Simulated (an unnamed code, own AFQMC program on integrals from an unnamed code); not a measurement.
# C₂H₃ (doublet): quantum Monte Carlo beside coupled cluster as a free ligand, def2-TZVP

How near does AFQMC come to the top of the ladder for C₂H₃ (doublet)?

Method: def2-TZVP, frozen cores; program: unnamed code, Gaussian basis, and an in-house AFQMC program on its integrals; all values are calculated.

To be run: PBE (unrestricted); r2SCAN (unrestricted); CCSD(T) on UHF; PBE0 (unrestricted); B3LYP (unrestricted); wB97M-V (unrestricted); B2PLYP (unrestricted); CCSDT(Q) on UHF; Phaseless AFQMC, CISD trial on UHF; Phaseless AFQMC, single-determinant trial on UHF; Free-projection AFQMC, CISD trial on UHF.

## (1) The system

The geometry is a PBE0/def2-SVP stationary point (not a proven minimum).

5 atoms, charge 0, spin multiplicity 2.

Atoms are counted from 1 here; the program's logs count them from 0.

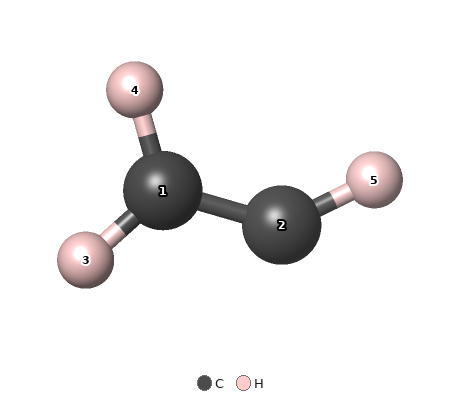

The structure; carbon dark grey, hydrogen pink; atoms are numbered from 1 in the order of the file.

## (2) PBE (unrestricted)

in.yaml reads:

```yaml
crystal:
  periodic: [false, false, false]
  atoms:
    - {symbol: C, position_ang: [0.424804, 1.162288, -1.075362]}
    - {symbol: C, position_ang: [0.634362, 0.468258, 0.016980]}
    - {symbol: H, position_ang: [-0.473815, 1.024322, -1.690092]}
    - {symbol: H, position_ang: [1.143166, 1.919407, -1.429080]}
    - {symbol: H, position_ang: [1.395583, 0.388224, 0.793654]}
basis:
  gaussian: {orbitals: def2-TZVP}
magnetization: {spin_polarized: true, initial_magnetization: 1}
hamiltonian: {xc: {name: PBE}}
output: {orbitals: {seedname: orbitals}}
```

Started as:

```bash
dft run in.yaml --threads 1 --pin off --events-out ev --progress --plain --max-ram 8192MiB --backend cpu
```

The program printed:

```text
Functional definition: PBE
  name "PBE"
  cite "Perdew, Burke & Ernzerhof, Phys. Rev. Lett. 77, 3865 (1996) doi:10.1103/PhysRevLett.77.3865"
  parent pbe
  parameter kappa = 0.804
  parameter beta = 0.06672455060314922
  exchange = pbe_x(kappa = kappa, mu = beta*pi^2/3)
  correlation = pbe_c(beta = beta)
492 factors; their error is unknown
mean field evaluation 1: about -2111.1090 eV, gradient 3.6e1 eV
mean field evaluation 2: about -2103.6845 eV, gradient 5.0e1 eV
mean field evaluation 4: about -2117.2625 eV, gradient 8.1e0 eV
mean field evaluation 8: about -2117.6022 eV, gradient 4.9e-2 eV
mean field evaluation 16: about -2117.5843 eV, gradient 3.2e-5 eV
mean field -2117.58432988 eV, -77.8197887729 hartree, gradient 3.2e-5 eV, S^2 0.758538; 0 other end points of the search recorded, 0 dependent functions left out
reference -2117.58436079 eV, -77.8197899086 hartree; 8, 7 occupied and 72, 73 virtual orbitals, 492 factors
Total energy: -2117.58436079 eV, -77.8197899086 hartree
```

It took 1.1 s on 1 thread of AMD EPYC 7R13 (Zen 3), shared host; peak memory 1.6 GiB.

From the report: ⟨S²⟩ of the determinant 0.759 (pure doublet: 0.75).

## (3) r2SCAN (unrestricted)

in.yaml: that of step 2 with these lines changed.

```diff
@@ -11,3 +11,2 @@
 magnetization: {spin_polarized: true, initial_magnetization: 1}
-hamiltonian: {xc: {name: PBE}}
-output: {orbitals: {seedname: orbitals}}
+hamiltonian: {xc: {name: r2SCAN}}
```

The command is unchanged.

The program printed:

```text
Functional definition: r2SCAN
  name "r2SCAN"
  cite "Furness, Kaplan, Ning, Perdew & Sun, J. Phys. Chem. Lett. 11, 8208 (2020) doi:10.1021/acs.jpclett.0c02405"
  cite "Furness, Kaplan, Ning, Perdew & Sun, J. Phys. Chem. Lett. 11, 9248 (2020) doi:10.1021/acs.jpclett.0c03077"
  parent r2scan
  parameter k0 = 0.174
  parameter k1 = 0.065
  parameter a1 = 4.9479
  exchange = r2scan_x(k0 = k0, k1 = k1, a1 = a1)
  correlation = r2scan_c
492 factors; their error is unknown
mean field evaluation 1: about -2114.0339 eV, gradient 3.3e1 eV
mean field evaluation 2: about -2111.3900 eV, gradient 3.8e1 eV
mean field evaluation 4: about -2119.1842 eV, gradient 4.4e0 eV
mean field evaluation 8: about -2119.2936 eV, gradient 1.0e-1 eV
mean field evaluation 16: about -2119.2754 eV, gradient 2.2e-4 eV
mean field -2119.27537771 eV, -77.8819336344 hartree, gradient 5.9e-5 eV, S^2 0.766984; 0 other end points of the search recorded, 0 dependent functions left out
reference -2119.27538776 eV, -77.8819340037 hartree; 8, 7 occupied and 72, 73 virtual orbitals, 492 factors
Total energy: -2119.27538776 eV, -77.8819340037 hartree
```

Run time: 2.2 s. Hardware: 1 thread of AMD EPYC 7R13 (Zen 3), shared host; peak memory 1.6 GiB.

From the report: ⟨S²⟩ of the determinant 0.767 (pure doublet: 0.75).

## (4) CCSD(T) on UHF

in.yaml: that of step 3 with these lines changed.

```diff
@@ -11,2 +11,2 @@
 magnetization: {spin_polarized: true, initial_magnetization: 1}
-hamiltonian: {xc: {name: r2SCAN}}
+correlation: {method: ccsd_t, electrons: outside_noble_gas, hamiltonian_folder: ham}
```

Started as:

```bash
dft run in.yaml --threads 1 --pin off --events-out ev --progress --plain --max-ram 24576MiB --backend cuda --devices 0, --max-vram 18GiB
```

The program printed (excerpt; [...] marks lines left out):

```text
Functional definition: HF
  name "HF"
  cite "Fock, Z. Phys. 61, 126 (1930) doi:10.1007/BF01340294"
  parent pbe
[...]
541 factors; integrals over basis functions are off by at most 1.2e-3 eV
[...]
mean field -2106.72510940 eV, -77.4207197807 hartree, gradient 2.8e-6 eV, S^2 0.952871; 1 other end points of the search recorded, 0 dependent functions left out
determinant -2106.72510940 eV, -77.4207197807 hartree, with singles and doubles -2115.25230976 eV, -77.7340886142 hartree
determinant -2103.73763463 eV, -77.3109321081 hartree, with singles and doubles -2112.02335717 eV, -77.6154267951 hartree
2 core orbitals not correlated: weight in the atoms' cores, before any rotation towards them, 1.000 or more for the frozen orbitals, at most 0.000 for the correlated occupied ones
reference -2106.72510940 eV, -77.4207197807 hartree; 6, 5 occupied and 72, 73 virtual orbitals, 541 factors
second order -7.51432239 eV of doubles, -0.00000000 eV of singles
cycle   1  -8.44754945 eV  change   -5.8e-1 eV  update   2.2e-2
[...]
cycle  10  -8.48064323 eV  change   -2.6e-6 eV  update   9.1e-6
perturbative correction -0.36068597 eV, -0.0132549651 hartree
Total energy: -2115.56643860 eV, -77.7456326362 hartree
```

Run time: 4 s. Hardware: 1 × NVIDIA H100 80GB HBM3 with 1 thread of AMD EPYC 7R13 (Zen 3), shared host; peak host memory 1.6 GiB.

From the report: ⟨S²⟩ of the determinant 0.953 (pure doublet: 0.75); correlation -8.8413 eV; T1 0.044; largest double amplitude 0.11.

This run also writes the integrals to the folder ham.

## (5) PBE0 (unrestricted)

in.yaml: that of step 4 with these lines changed.

```diff
@@ -11,2 +11,3 @@
 magnetization: {spin_polarized: true, initial_magnetization: 1}
-correlation: {method: ccsd_t, electrons: outside_noble_gas, hamiltonian_folder: ham}
+hamiltonian: {xc: {name: PBE0}}
+output: {orbitals: {seedname: orbitals}}
```

Started as:

```bash
dft run in.yaml --threads 1 --pin off --events-out ev --progress --plain --max-ram 8192MiB --backend cpu
```

The program printed:

```text
Functional definition: PBE0
  name "PBE0"
  cite "Adamo & Barone, J. Chem. Phys. 110, 6158 (1999) doi:10.1063/1.478522"
  cite "Perdew, Burke & Ernzerhof, Phys. Rev. Lett. 77, 3865 (1996) doi:10.1103/PhysRevLett.77.3865"
  parent pbe
  parameter a = 0.25
  parameter kappa = 0.804
  parameter beta = 0.06672455060314922
  exchange = (1 - a)*pbe_x(kappa = kappa, mu = beta*pi^2/3) + a*exact_x
  correlation = pbe_c(beta = beta)
492 factors; their error is unknown
mean field evaluation 1: about -2113.8376 eV, gradient 2.9e1 eV
mean field evaluation 2: about -2113.5052 eV, gradient 2.9e1 eV
mean field evaluation 4: about -2117.8105 eV, gradient 2.6e0 eV
mean field evaluation 8: about -2117.8477 eV, gradient 7.7e-2 eV
mean field evaluation 16: about -2117.8448 eV, gradient 6.1e-5 eV
mean field -2117.84482661 eV, -77.8293618511 hartree, gradient 1.9e-5 eV, S^2 0.765176; 0 other end points of the search recorded, 0 dependent functions left out
reference -2117.84484900 eV, -77.8293626740 hartree; 8, 7 occupied and 72, 73 virtual orbitals, 492 factors
Total energy: -2117.84484900 eV, -77.8293626740 hartree
```

Run time: 1.3 s. Hardware: 1 thread of AMD EPYC 7R13 (Zen 3), shared host; peak memory 1.6 GiB.

From the report: ⟨S²⟩ of the determinant 0.765 (pure doublet: 0.75).

## (6) B3LYP (unrestricted)

in.yaml: that of step 5 with these lines changed.

```diff
@@ -11,3 +11,2 @@
 magnetization: {spin_polarized: true, initial_magnetization: 1}
-hamiltonian: {xc: {name: PBE0}}
-output: {orbitals: {seedname: orbitals}}
+hamiltonian: {xc: {name: B3LYP}}
```

Launched as before.

The program printed (excerpt; [...] marks lines left out):

```text
Functional definition: B3LYP
  name "B3LYP"
  cite "Stephens, Devlin, Chabalowski & Frisch, J. Phys. Chem. 98, 11623 (1994) doi:10.1021/j100096a001"
  cite "Becke, Phys. Rev. A 38, 3098 (1988) doi:10.1103/PhysRevA.38.3098"
  cite "Lee, Yang & Parr, Phys. Rev. B 37, 785 (1988) doi:10.1103/PhysRevB.37.785"
  cite "Vosko, Wilk & Nusair, Can. J. Phys. 58, 1200 (1980) doi:10.1139/p80-159"
[...]
492 factors; their error is unknown
[...]
mean field -2120.76866973 eV, -77.9368111041 hartree, gradient 6.3e-5 eV, S^2 0.759808; 0 other end points of the search recorded, 0 dependent functions left out
reference -2120.76886669 eV, -77.9368183422 hartree; 8, 7 occupied and 72, 73 virtual orbitals, 492 factors
Total energy: -2120.76886669 eV, -77.9368183422 hartree
```

Wall time 1.2 s (1 thread of AMD EPYC 7R13 (Zen 3), shared host); peak memory 1.6 GiB.

From the report: ⟨S²⟩ of the determinant 0.760 (pure doublet: 0.75).

## (7) wB97M-V (unrestricted)

in.yaml: that of step 6 with these lines changed.

```diff
@@ -11,2 +11,3 @@
 magnetization: {spin_polarized: true, initial_magnetization: 1}
-hamiltonian: {xc: {name: B3LYP}}
+hamiltonian: {xc: {name: wB97M-V}}
+output: {orbitals: {seedname: orbitals}}
```

Same command.

The program printed (excerpt; [...] marks lines left out):

```text
Functional definition: wB97M-V
  name "wB97M-V"
  cite "Mardirossian & Head-Gordon, J. Chem. Phys. 144, 214110 (2016) doi:10.1063/1.4952647"
  cite "Becke, J. Chem. Phys. 107, 8554 (1997) doi:10.1063/1.475007"
  cite "Vydrov & Van Voorhis, J. Chem. Phys. 133, 244103 (2010) doi:10.1063/1.3521275"
  # Of w^i u^j: cxij and so on, Table III.
[...]
  gx(w, u) = 1 - cx + cx01*u + cx10*w
  gss(w, u) = css00 + css04*u^4 + css10*w + css20*w^2 + css43*w^4*u^3
  gos(w, u) = cos00 + cos10*w + (cos20 + cos21*u)*w^2 + (cos60 + cos61*u)*w^6
[...]
      + integral(e_c_pw_mod_opposite_spin*gos(b97_w_opposite, b97_u_opposite)) + vv10(b, c)
492 factors; their error is unknown
141 factors; integrals over basis functions are off by at most 1.4e-5 eV
[...]
mean field -2119.32987777 eV, -77.8839364747 hartree, gradient 6.5e-5 eV, S^2 0.762823; 0 other end points of the search recorded, 0 dependent functions left out
reference -2119.32991186 eV, -77.8839377274 hartree; 8, 7 occupied and 72, 73 virtual orbitals, 492 factors
Total energy: -2119.32991186 eV, -77.8839377274 hartree
```

Run time: 3.8 s. Hardware: 1 thread of AMD EPYC 7R13 (Zen 3), shared host; peak memory 1.6 GiB.

From the report: ⟨S²⟩ of the determinant 0.763 (pure doublet: 0.75).

## (8) B2PLYP (unrestricted)

in.yaml: that of step 7 with these lines changed.

```diff
@@ -11,3 +11,3 @@
 magnetization: {spin_polarized: true, initial_magnetization: 1}
-hamiltonian: {xc: {name: wB97M-V}}
-output: {orbitals: {seedname: orbitals}}
+hamiltonian: {xc: {name: B2PLYP}}
+correlation: {electrons: outside_noble_gas}
```

Same command.

The program printed (excerpt; [...] marks lines left out):

```text
Functional definition: B2PLYP
  name "B2PLYP"
  cite "Grimme, J. Chem. Phys. 124, 034108 (2006) doi:10.1063/1.2148954"
  cite "Becke, Phys. Rev. A 38, 3098 (1988) doi:10.1103/PhysRevA.38.3098"
  cite "Lee, Yang & Parr, Phys. Rev. B 37, 785 (1988) doi:10.1103/PhysRevB.37.785"
[...]
541 factors; integrals over basis functions are off by at most 1.2e-3 eV
[...]
mean field -2115.87301627 eV, -77.7568991578 hartree, gradient 4.0e-6 eV, S^2 0.779276; 0 other end points of the search recorded, 0 dependent functions left out
2 core orbitals not correlated: weight in the atoms' cores, before any rotation towards them, 1.000 or more for the frozen orbitals, at most 0.000 for the correlated occupied ones
reference -2115.87313852 eV, -77.7569036505 hartree; 6, 5 occupied and 72, 73 virtual orbitals, 541 factors
second order -9.66007173 eV of doubles, -0.00000000 eV of singles
Total energy: -2118.48135789 eV, -77.8527539443 hartree
```

Wall time 1.6 s (1 thread of AMD EPYC 7R13 (Zen 3), shared host); peak memory 1.6 GiB.

From the report: ⟨S²⟩ of the determinant 0.779 (pure doublet: 0.75).

(Continued in part 2 of 2.)
